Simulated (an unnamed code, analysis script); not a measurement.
# Energy of FeNi against its magnetic moment

Tetrataenite (FeNi) (space group P4/mmm, No. 123), with a = 2.533 Å and c = 3.582 Å. The total spin moment was held at a series of values (the cell holds 2 atoms), computed with PBE in the unnamed code (a plane-wave cutoff of 420 eV and 15 × 15 × 11 k-points). The second plot shows the slope dE/dM, which is the magnetic field needed to hold each moment (1 meV/μB is 17.3 T). Energies count from the state without a moment.

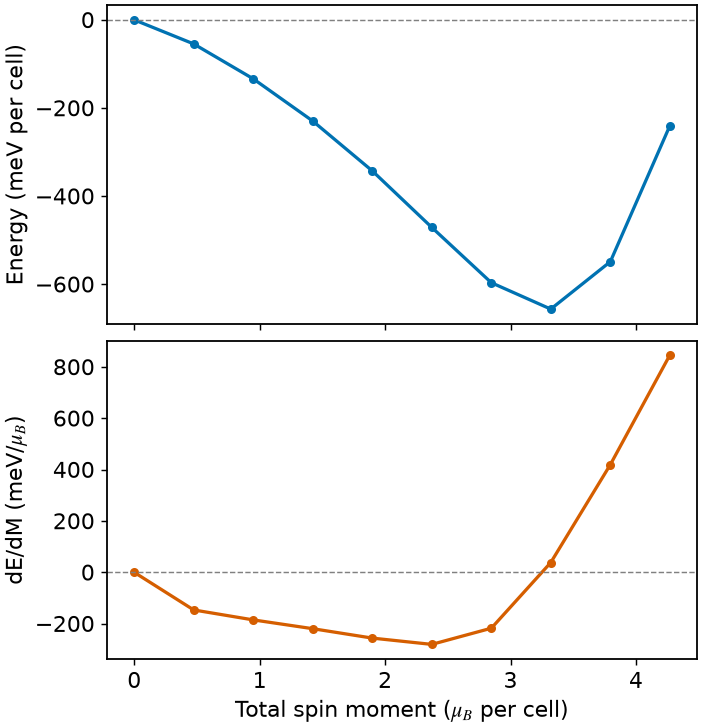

The energy falls as soon as a moment forms, so the state without spin is unstable, as by Stoner's criterion. A run with a free moment settles at 3.28 μB per cell, where the slope vanishes. The lowest point of the curve is 656 meV below the state without spin. Holding 4.27 μB would take about 15000 T, far more than any laboratory magnet gives. The real crystal is a ferromagnet below about 830 K (arXiv:2107.07909).

Wall times in the study that this comes from, which may hold more runs than are used here (unnamed code, FeNi, 2 atoms, k-mesh 15×15×11, cutoff 420 eV), on shared hosts:

| run | level | hardware | runs | wall time |
| --- | --- | --- | --- | --- |
| SCF, from a saved state | PBE, spin-polarised | 2 threads of Intel Xeon at 2.50GHz (Skylake/Cascade Lake) | 1 | 21 s |
| SCF | PBE | 1 thread of Intel Xeon at 2.50GHz (Skylake/Cascade Lake) | 2 | 11 to 12 s each |
| SCF | PBE, spin-polarised | 1 thread of Intel Xeon at 2.50GHz (Skylake/Cascade Lake) | 13 | 32 to 54 s each |

Each time is that of one step. Some steps read the files of earlier runs, which need not all be listed here.
